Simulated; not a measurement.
**HfZrV₄: densities and their changes**

Space group F-43m; the calculation finds a residual pressure of about −11 GPa at this fixed cell; computed without spin polarisation. The cell comes from a database of computed structures, not from a measurement.

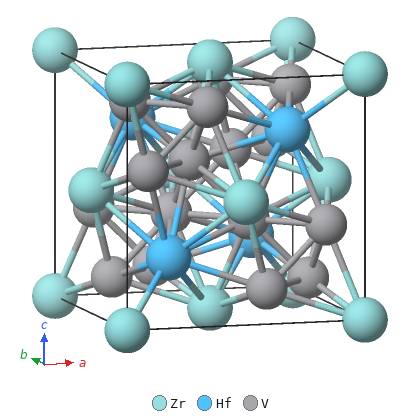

The conventional cell.

Input file:

```
crystal:
  lattice:
    - [0.0, 3.667774, 3.667774]
    - [3.667774, 0.0, 3.667774]
    - [3.667774, 3.667774, 0.0]
  atoms:
    - { symbol: Zr, position: [0.0, 0.0, 0.0] }
    - { symbol: Hf, position: [0.75, 0.75, 0.75] }
    - { symbol: V, position: [0.37509433, 0.37509433, 0.37509433] }
    - { symbol: V, position: [0.874717, 0.37509433, 0.37509433] }
    - { symbol: V, position: [0.37509433, 0.37509433, 0.874717] }
    - { symbol: V, position: [0.37509433, 0.874717, 0.37509433] }
basis:
  ecutwfc: 420
  fft_grid_basis: typed
kpoints:
  mp_grid: { grid: [8, 8, 8] }
hamiltonian:
  xc: lda
scf:
  occupations: { method: gaussian, width: 0.05 }
output:
  forces: true
  stress: true
  eigenvalues: true
  bader: true
  write_density: true
  volumetric_format: npy
  elf: true
```

Command:

```sh
dft run input.yaml --threads 2 --pin off --max-ram 4096MiB --backend cpu --events-out ev --progress --plain --runs-dir out
```

The picture shows the conventional cell (a = 7.34 Å, b = 7.34 Å, c = 7.34 Å, α = 90.00°, β = 90.00°, γ = 90.00°).

Computed with an electronic-structure code, DFT LDA, scalar-relativistic, plane waves, PAW.

Core electrons are frozen (PAW), so the maps are meaningful between the atoms, not at the nuclei.

## 1. Bonding charge

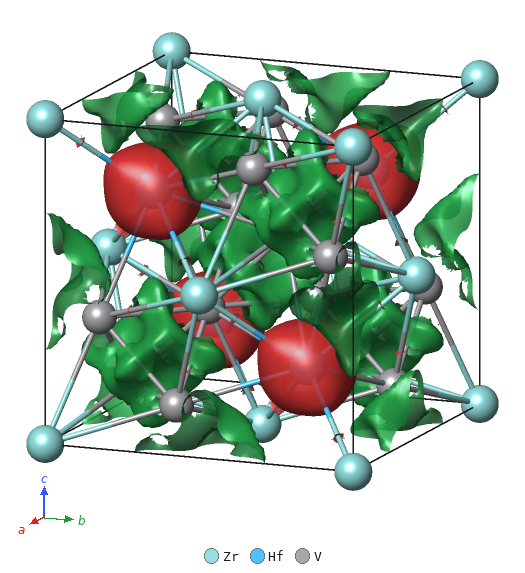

*Deformation density (self-consistent density less superposed neutral spherical atoms): green surfaces at +0.03 and red ones at −0.03 e/Å³, in the conventional cell seen slightly off an axis (the regions close to the nuclei are left out). Cores are masked to 1.0 Å (Zr), 1.0 Å (Hf) and 0.9 Å (V).*

What does the deformation density say about the bonding?

V–V (2.59 Å): Δρ is +0.04 e/Å³ at the midpoint.
- Hf–V (3.04 Å): Δρ is about zero at the midpoint.
- V–Zr (3.04 Å): Δρ is about zero at the midpoint.
- Hf–Zr (3.18 Å): Δρ is −0.017 e/Å³ at the midpoint.
- Over the whole cell, outside the masked cores, the largest gain, 0.05 e/Å³, lies 1.6 Å from a vanadium nucleus, and the largest loss lies at the edge of the masked core of Hf.
- The rearranged charge, half the integral of |Δρ|, is about 0.18 e an atom.

## 2. One group of states

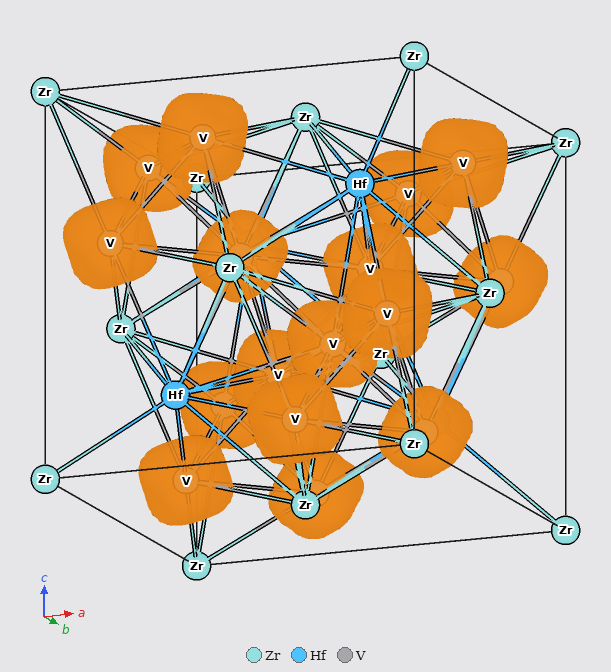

*Density of the Kohn–Sham states from −1.2 to 0.0 eV about the Fermi level (the filled states just under the Fermi level), scaled to one electron a cell: orange surface at 0.015 1/Å³, in the conventional cell seen at an oblique angle.*

Which atoms and orbitals make up these states?

Projected on a minimal set of atomic orbitals (Löwdin), they are V 3d (70 %), Zr 4d (15 %) and Hf 5d (10 %). In space (atomic cells sized by Bader volumes) the density divides as V about 75 %, Zr about 15 % and Hf about 10 %.

## 3. Moving an atom

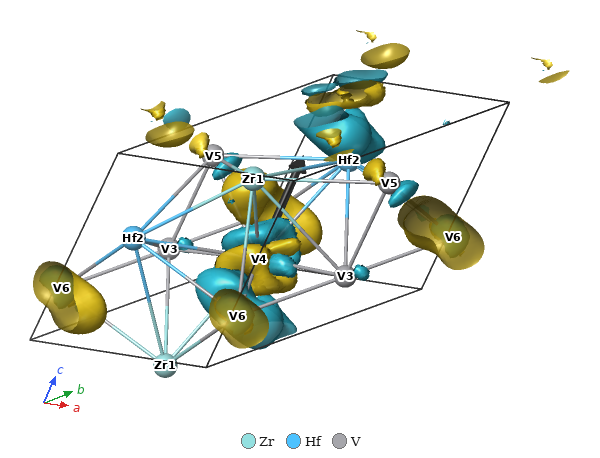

V4 was moved by 0.10 Å along [−1 1 1] in the axes of the cell drawn (arrow, not to scale). Change of the density less the rigid motion of the neutral atom's own density: yellow surfaces at +0.006 and cyan ones at −0.006 e/Å³, in the cell of the calculation (origin moved) seen at an oblique angle.

How do the electrons respond beyond following the atom?

About 0.12 e is rearranged in the cell. Outside the cores the largest gain lies at the edge of the masked core of V, and the largest loss lies there too, on other sides.

What restoring force does the calculation give for this move?

The force on it changes by 0.31 eV/Å along the move, against it: a stiffness of about 3.1 eV/Å² for this sublattice shift.

## 4. Change of volume

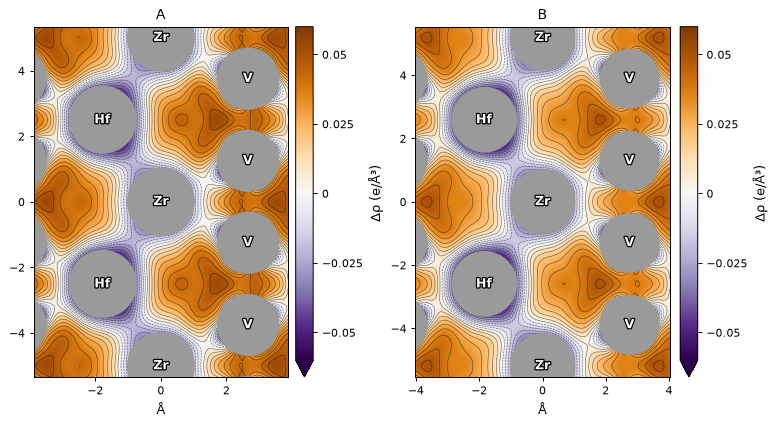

HfZrV₄: deformation density on the (011) plane of the conventional cell at two volumes, with the same fractional coordinates and one colour scale. Grey discs cover the cores. Panel A has 90 % of the volume of panel B.

What changes between the database cell and the scaled one?

From B to A, V–V goes from 2.59 to 2.50 Å, and Δρ at its midpoint from +0.036 to +0.041 e/Å³.
- From B to A, Hf–V goes from 3.04 to 2.94 Å, and Δρ at its midpoint stays at about zero.
- From B to A, V–Zr goes from 3.04 to 2.94 Å, and Δρ at its midpoint stays at about zero.
- The pressure is −11 GPa in B and 5 GPa in A.
- The rearranged charge is 0.18 e an atom in B and 0.18 e in A.

## 5. Putting it together

The two pressures give a mean stiffness −ΔP/Δln V of about 152 GPa over this range, with the atoms held at their fractional positions.

Time and hardware: 4 timed runs behind this (inputs of 6 atoms) took 12 to 58 s of wall time each, on 2 threads of Arm Neoverse V2. The hosts were shared with other jobs. The program was a development build.
